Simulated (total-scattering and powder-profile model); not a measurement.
# What X-rays and neutrons weigh differently in BaSi

BaSi in the monoclinic space group C2/m; a = 12.143 Å, b = 5.029 Å, c = 4.198 Å and β = 90.9° (computed by DFT). Both functions were computed from this structure, cut at Q = 25 Å⁻¹.

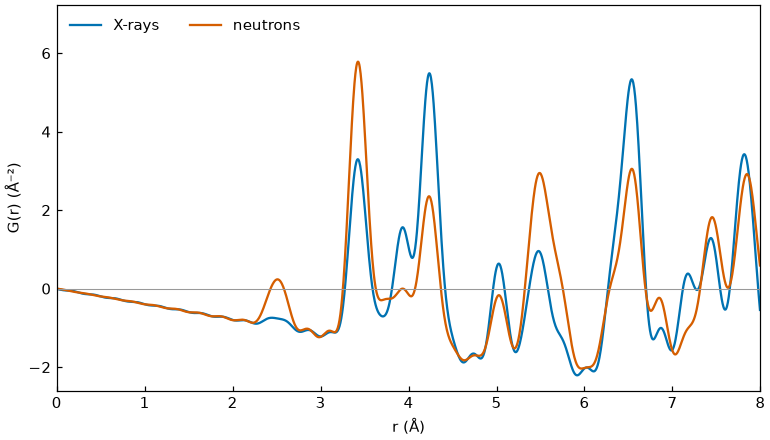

Every pair of atoms contributes at the same distance to both curves, but not with the same weight, since it counts by the product of what both atoms scatter. Ba–Ba pairs, nearest at 3.93 Å, have a weight of 2.56 with X-rays and 1.21 with neutrons (1 would be a pair of average scatterers). X-rays weigh atoms by their electrons (Ba 56 and Si 14), neutrons by nuclear scattering lengths (Ba 5.1 fm and Si 4.1 fm). Whether BaSi takes this structure at room conditions isn't tested here.
